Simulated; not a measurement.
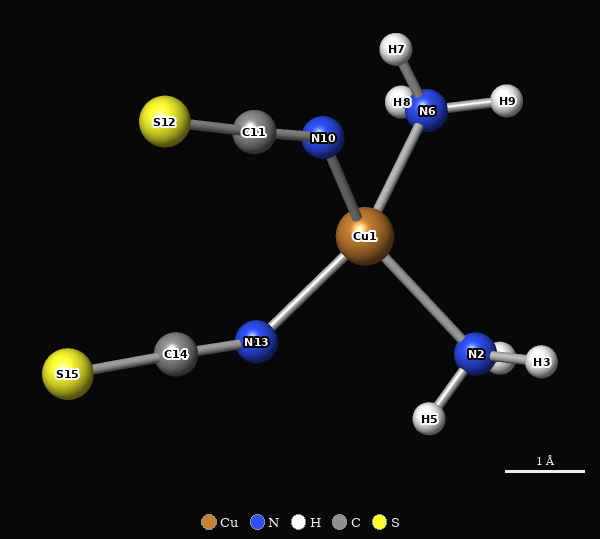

Fig. 1: The structure (ball-and-stick view, seen at an oblique angle; atoms are numbered from 1 in the order of the input). Sticks mark near contacts. Bond lengths as drawn: Cu–N 1.92 to 2.11 Å, C–N 1.20 Å, C–S 1.60 Å and H–N 1.02 Å.

**Single-point calculation, with input and output: C2H6CuN4S2**

C2H6CuN4S2 (cis-Cu(NH3)2(NCS)2), multiplicity 2, computed with UKS PBE0-D4/def2-TZVP.

The geometry comes from this level: r2SCAN-D4/def2-SVP.

**Input file**
```yaml
crystal:
  periodic: [false, false, false]
  atoms:
    - {symbol: Cu, position_ang: [0.135414, 0.151087, -0.006872]}
    - {symbol: N, position_ang: [2.171496, 0.189171, 0.548664]}
    - {symbol: H, position_ang: [2.403457, 0.440292, 1.512214]}
    - {symbol: H, position_ang: [2.823329, 0.695350, -0.054402]}
    - {symbol: H, position_ang: [2.374047, -0.808063, 0.433955]}
    - {symbol: N, position_ang: [-0.065790, 2.150437, -0.656320]}
    - {symbol: H, position_ang: [-1.076768, 2.246734, -0.526344]}
    - {symbol: H, position_ang: [0.140919, 2.368725, -1.633234]}
    - {symbol: H, position_ang: [0.375367, 2.877783, -0.089935]}
    - {symbol: N, position_ang: [-1.670126, 0.190940, 0.648134]}
    - {symbol: C, position_ang: [-2.557277, -0.603021, 0.806980]}
    - {symbol: S, position_ang: [-3.763812, -1.626522, 1.043944]}
    - {symbol: N, position_ang: [0.337325, -1.670524, -0.584237]}
    - {symbol: C, position_ang: [-0.364236, -2.642587, -0.658471]}
    - {symbol: S, position_ang: [-1.263354, -3.959820, -0.784078]}
basis:
  gaussian: {orbitals: def2-TZVP, initial_orbitals: start.molden}
magnetization: {spin_polarized: true, initial_magnetization: 1}
hamiltonian: {xc: pbe0, dispersion: d4}
scf: {omitted_lower_state_checks: [starts]}
output: {orbitals: {seedname: orbitals}}
```

Launched with:
```bash
dft run in.yaml --threads 4 --pin off --events-out ev --progress --plain --max-ram 6963MiB
```

**Log**
```
Functional definition: PBE0
  name "PBE0"
  cite "Adamo & Barone, J. Chem. Phys. 110, 6158 (1999) doi:10.1063/1.478522"
  cite "Perdew, Burke & Ernzerhof, Phys. Rev. Lett. 77, 3865 (1996) doi:10.1103/PhysRevLett.77.3865"
  parent pbe
  parameter a = 0.25
  parameter kappa = 0.804
  parameter beta = 0.06672455060314922
  exchange = (1 - a)*pbe_x(kappa = kappa, mu = beta*pi^2/3) + a*exact_x
  correlation = pbe_c(beta = beta)
these checks for a lower state are left out or cut short: starts
2328 factors; their error is unknown
mean field evaluation 1: about -74418.7671 eV, gradient 1.5e2 eV
mean field evaluation 2: about -74424.9480 eV, gradient 6.5e0 eV
mean field evaluation 4: about -74425.2989 eV, gradient 4.5e-1 eV
mean field evaluation 8: about -74425.3025 eV, gradient 2.2e-5 eV
mean field -74425.30251164 eV, -2735.0794200209 hartree, gradient 2.2e-5 eV, S^2 0.760632; 0 other end points of the search recorded, 0 dependent functions left out
reference -74425.30255086 eV, -2735.0794214621 hartree; 54, 53 occupied and 287, 288 virtual orbitals, 2328 factors
Total energy: -74425.72763341 eV, -2735.0950429578 hartree
Checks for a lower state left out: starts
```

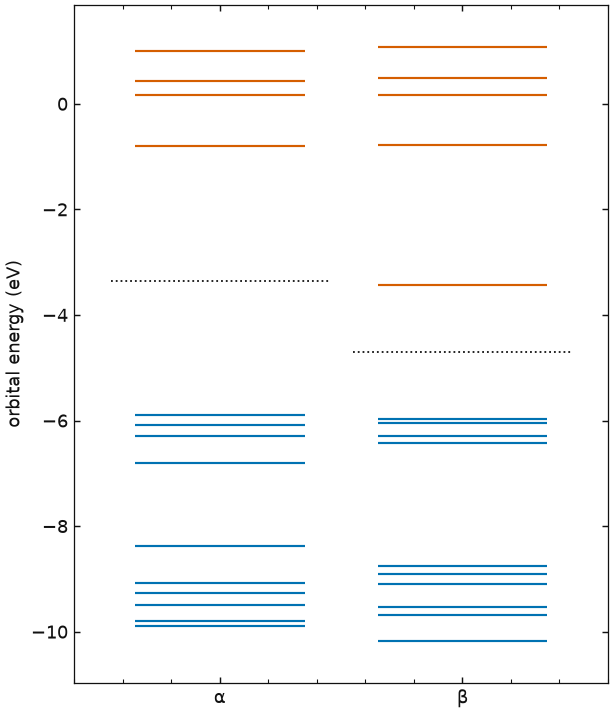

Fig. 2: Orbital energies near the frontier for α and β spins; the dotted line parts filled from empty levels, and levels within 0.02 eV of each other stand side by side. α: highest filled −5.90 eV, lowest empty −0.80 eV, 5.10 eV apart; β: highest filled −5.97 eV, lowest empty −3.42 eV, 2.55 eV apart.

**Results in brief**

```tsv
quantity	value
outcome	converged
total energy	−74425.7276 eV
mean-field energy	−74425.3026 eV
dispersion energy	−0.4251 eV
⟨S²⟩	0.761
SCF solution under orbital rotations	stable
HOMO (either spin)	−5.90 eV
LUMO (either spin)	−3.42 eV
hardware	4 threads of Arm Neoverse V2, 23 GiB of memory available, shared host
wall time	41 s (CPU time 2.6 min)
peak memory	1.9 GiB
```
